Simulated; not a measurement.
# How the atoms of BiBrO vibrate

BiBrO, tetragonal, space group P4/nmm (No. 129). The arrows show how the atoms move in one of the vibrations at the zone centre; half a period later all arrows turn round. Modes computed with LDA by linear response (a plane-wave cutoff of 420 eV and 6 × 6 × 4 k-points).

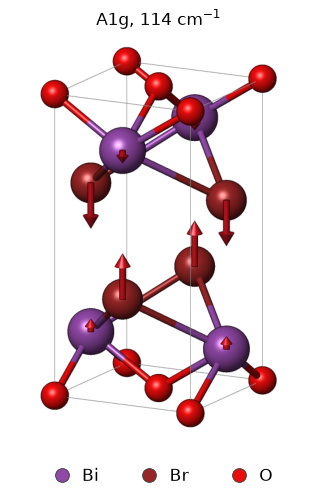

The A1g mode at 114 cm⁻¹: only Bi and Br atoms move. It is seen in Raman scattering.

The run (DFPT phonons and Raman tensors, LDA, BiBrO, 6 atoms, k-mesh 6×6×4, cutoff 420 eV) took 2.3 min on 8 threads of AMD EPYC 7B13 (Zen 3), shared host.
